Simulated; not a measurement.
Single-point calculation of ScAl$_{3}$

The run: single-point calculation of ScAl$_{3}$ (4 atoms in the cell). Method and program: DFT PBEsol, scalar-relativistic, plane waves, PAW, no spin polarisation.

The structure derives from a Materials Project entry. It belongs to a series of runs on one base structure; here: atom 1 moved 0.06 A. Figures and captions count atoms from 1; the log counts them from 0 in places.

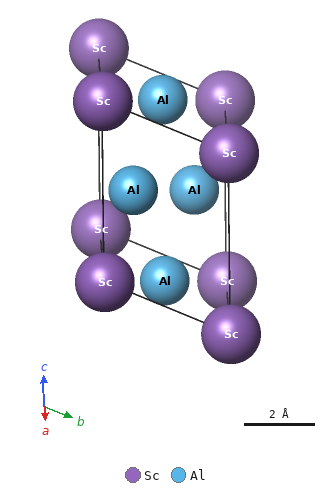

Fig. 1: The structure as given in the input (spheres-only view of the reduced cell, seen at an oblique angle).

## Input
```yaml
crystal:
  lattice:
    - [-1.995738889, 1.995738889, 4.3698183021]
    - [1.995738889, -1.995738889, 4.3698183021]
    - [1.995738889, 1.995738889, -4.3698183021]
  atoms:
    - { symbol: Sc, position: [0.0072024279, 0.0083351557, 0.0158940069] }
    - { symbol: Al, position: [0.7475991907, 0.2472216148, 0.4947019977] }
    - { symbol: Al, position: [0.2475991907, 0.7472216148, 0.4947019977] }
    - { symbol: Al, position: [0.4975991907, 0.4972216148, -0.0052980023] }
basis:
  ecutwfc: 420
kpoints:
  mp_grid: { grid: [12, 12, 12] }
hamiltonian:
  xc: pbesol
scf:
  occupations: { method: gaussian, width: 0.15 }
output:
  forces: true
  stress: true
  eigenvalues: true
  write_density: true
  write_potential: true
  elf: true
  volumetric_format: npy
```

Run as:
```bash
dft run input.yaml --threads 2 --pin off --max-ram 5120MiB --backend cpu --events-out ev --progress --plain --runs-dir out
```

## Output
```
Engine: dft, aarch64-unknown-linux-gnu
Pseudopotentials: kind: paw
Pseudopotential: Sc, paw, valence charge 11, recommended cutoff 420 eV (normal), Sc.paw
Pseudopotential: Al, paw, valence charge 3, recommended cutoff 420 eV (normal), Al.paw
Functional definition: PBEsol
  exchange = pbesol_x
  correlation = pbesol_c
Crystal: 4 atoms, lattice volume = 69.619 Å³
Basis set: ecut = 420 eV, 1363 PW (Γ), exchange–correlation on 72×72×72 points (8 copies of the dense FFT grid, shifted against one another)
Bands: 14, of which v1, the nominal top of the filled ones, is band 10 counted from 1 (9 counted from 0)
Symmetry: 1 space group operations
Space group: P1 (ITA 1), of the structure as read, at distance tolerance 4.1e-5 Å
k-points: 868 of 1728 (time reversal used)
Non-local potential: Sc, projectors of the file, l = 0: 3, l = 1: 2, l = 2: 3, l = 3: 1
Non-local potential: Al, projectors of the file, l = 0: 2, l = 1: 2, l = 2: 1
PAW form: soft (Blöchl's): semilocal exchange-correlation on the pseudo side does not see the compensation charge
PAW frozen core: Sc, regenerated for the run's functional, and the local potential with it (the file was generated under x = pbe(κ = 0.804, μ = 0.2195149727645171), c = pbe(β = 0.06672455060314922))
PAW frozen core: Al, regenerated for the run's functional, and the local potential with it (the file was generated under x = pbe(κ = 0.804, μ = 0.2195149727645171), c = pbe(β = 0.06672455060314922))
PAW one-centre angular grid: Sc, 590 points (default); XC on 64 Gauss nodes
PAW one-centre angular grid: Al, 110 points (default); XC on 64 Gauss nodes
Initial density: superposition of atomic densities (neutral atoms: chi_scale 0, normalization atom), corrected by the library's trained network
Initial wavefunctions: pseudopotential atomic-orbital guess
Functional: x = pbesol(κ = 0.804, μ = 0.12345679012345678), c = pbesol(β = 0.046)
SCF iter   1: F=—  HF=-3686.518957 eV  |F-HF|=—  |Δ(HF+E_count)|=         —  Δρ=4.17e-3  dr2=1.76e-2  ethr=1.77e-3  ⟨swp⟩=5.4  Hψ=72952  notcnv=0
preconditioner: auto → Kerker (q_TF=auto, 2.216 Å⁻¹)  [metal: Δε(μ)=0.004 eV  Ē_g=5.395 eV  σ=0.150 eV  W_gap=0.02  n_scr=10 (ndim 8)  ℏωp=15.4 eV  f_vac=0.000  D(μ)=2.07/eV (n_scr^D=14)]
SCF iter   2: F=—  HF=-3686.514497 eV  |F-HF|=—  |Δ(HF+E_count)|=   4.46e-3  Δρ=1.50e-3  dr2=2.92e-3  ethr=8.78e-5  ⟨swp⟩=2.2  Hψ=25953  notcnv=0
SCF iter   3: F=—  HF=-3686.513817 eV  |F-HF|=—  |Δ(HF+E_count)|=   6.80e-4  Δρ=6.90e-4  dr2=6.81e-4  ethr=1.46e-5  ⟨swp⟩=1.8  Hψ=15976  notcnv=0
SCF iter   4: F=—  HF=-3686.513617 eV  |F-HF|=—  |Δ(HF+E_count)|=   2.00e-4  Δρ=6.99e-5  dr2=4.20e-6  ethr=3.40e-6  ⟨swp⟩=2.0  Hψ=16767  notcnv=0
SCF iter   5: F=—  HF=-3686.513621 eV  |F-HF|=—  |Δ(HF+E_count)|=   3.71e-6  Δρ=1.62e-5  dr2=2.01e-7  ethr=2.10e-8  ⟨swp⟩=2.1  Hψ=17055  notcnv=0
SCF iter   6: F=-3686.513621 eV  HF=-3686.513621 eV  |F-HF|=3.56e-9  |Δ(HF+E_count)|=   3.25e-8  Δρ=2.74e-6  dr2=5.06e-9  ethr=5.00e-10  ⟨swp⟩=7.9  Hψ=76899  notcnv=0
SCF 1 converged in 6 iterations: F = -3686.513621 eV  dr2 = 5.06e-9
  greatest PAW one-centre occupation: 0.998 electrons in one spin orbital (limit 2), on the Sc atom at site 0 (counted from 0), in its partial waves of l = 0
SCF converged after 6 iterations
Free energy (F): -3686.513621 eV
Harris-Foulkes:  -3686.513621 eV  (|F-HF|=3.56e-9)
Internal energy: -3686.489845 eV  (E = F + TS)
E sigma→0 (E₀):  -3686.501733 eV
Entropy (-TS):   -0.023776 eV (-5.944 meV/atom)
Fermi energy:    8.577797 eV
--- Per-component energies (eV) ---
  E_band       = -130.167883
  E_kinetic    = 331.864392
  E_local      = -1012.174205  (includes V_loc(G=0)·N_el)
  E_nonlocal   = 116.079256
  E_hartree    = 389.623985
  E_xc         = -222.579828
  E_vxc        = -217.403765  (∫ρ·V_xc dr)
  E_paw        = -2296.917827  (= ΣΔE_a)
  E_vpaw       = -127.779415  (= ΣTr[D̂ρ^β])
  E_aug_tail   = 0.000002  (compensation charges beyond the density's cutoff)
  E_ewald      = -992.572063
  E_core_change = 0.186442  (= ΣΔE_core)
  E_smearing   = -0.023776  (= −TS)
  E_closure    = 0.000000  (closes the sum)
  Σ components = -3686.513621   (vs F -3686.513621, Δ=0.00e0)
--- Forces (eV/Å), atoms counted from 1 ---
  atom   1  Sc    -0.42379840    -0.36766999     0.01516277
  atom   2  Al     0.08934398     0.07668111    -0.00914625
  atom   3  Al     0.08849958     0.07741334    -0.00689366
  atom   4  Al     0.24595587     0.21357643     0.00087723
  max |Σ_I F_I| component: 1.04e-6 eV/Å
--- Stress (GPa, compression-positive) ---
       -0.000260       0.090813      -0.002160
        0.090813       0.005858      -0.001868
       -0.002160      -0.001868       0.219378
  P = ⅓ Tr σ = 0.0750 GPa (0.750 kbar)
--- Band table (eV; the first three rows and the last of 868) ---
  k-point 0: bands = ["-39.9668", "-18.7664", "-18.7500", "-18.7486", "-0.9386", "6.0525", "6.3356", "7.5466", "7.5490", "7.6427", "10.1409", "10.1586", "10.2141", "10.4139"]
  k-point 1: bands = ["-39.9666", "-18.7660", "-18.7527", "-18.7508", "-0.8040", "6.1624", "6.2230", "7.0256", "7.4374", "7.5562", "9.1882", "10.5127", "10.8395", "10.9367"]
  k-point 2: bands = ["-39.9659", "-18.7651", "-18.7598", "-18.7569", "-0.4056", "5.9472", "6.1437", "6.4300", "7.0328", "7.5931", "8.0348", "11.1036", "11.1078", "11.1642"]
  k-point 867: bands = ["-39.9667", "-18.7728", "-18.7506", "-18.7492", "0.6262", "1.5089", "6.7790", "7.6067", "7.6149", "8.7833", "10.0768", "10.0791", "10.5247", "12.1859"]
```

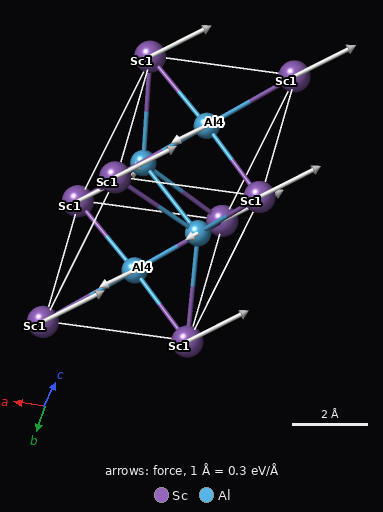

Fig. 2: Forces on the atoms as white arrows (ball-and-stick view of the reduced cell, seen at an oblique angle; atoms are numbered from 1 in the order of the input). The largest act on Sc1 (0.56 eV/Å); Al4 (0.33 eV/Å). The geometry is not a stationary point of this energy.

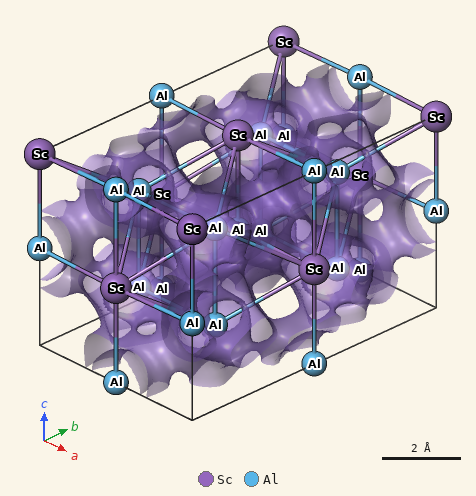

Fig. 3: Isosurface of the electron localisation function at 0.6 (purple), seen at an oblique angle. Only the valence region is drawn (cores and ρ < 0.01 e/Å³ removed). Sticks mark near contacts. The outline is the cell set on symmetry axes. Values along the shortest contacts: Sc–Al (2.76 Å): the ELF is about 0.30 at the midpoint; no localised pair between them. Al–Al (2.82 Å): the ELF peaks at about 0.70 between the atoms. The fields are those of the smooth PAW valence density.

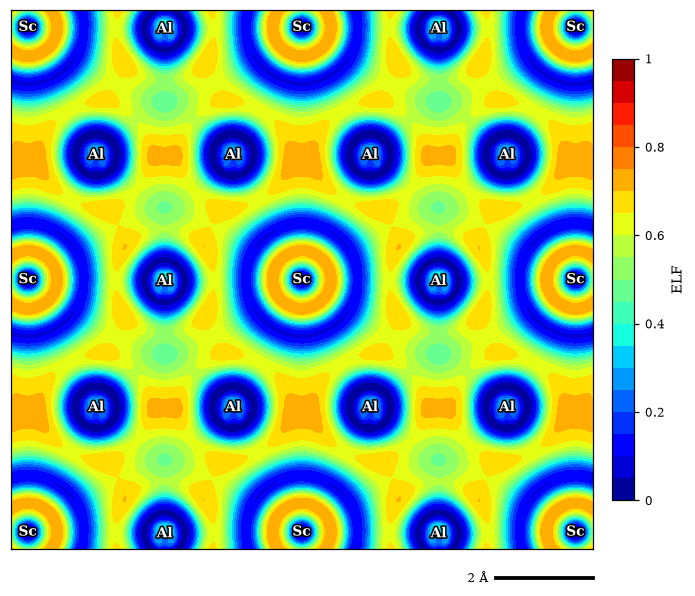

Fig. 4: Electron localisation function on the (011) plane of the conventional cell. Atoms in the plane: Sc and Al. Al–Al (2.82 Å): the ELF peaks at about 0.70 between the atoms. Sc–Al (2.82 Å): the ELF is about 0.30 at the midpoint (no localised pair between them). Sc–Al (2.93 Å): the ELF is about 0.35 at the midpoint, as expected for nearly free electrons, as in a simple metal. The strong features right at Sc lie inside the PAW spheres (semicore, d or f shells) and say nothing about bonding.

## Summary

| quantity | value |
| --- | --- |
| outcome | converged |
| space group (tolerance 0.01 Å) | Fmm2 (42) |
| electrons treated | 20 |
| free energy | −3686.5136 eV |
| Fermi energy | 8.578 eV |
| gap on the k-point mesh | none (metallic) |
| pressure | 0.07 GPa |
| largest force (length of the vector) | 0.561 eV/Å |
| hardware | 2 threads of Arm Neoverse V2, 24 GiB of memory available, shared host |
| wall time | 57 s (CPU time 1.9 min) |
| peak memory | 1.1 GiB |
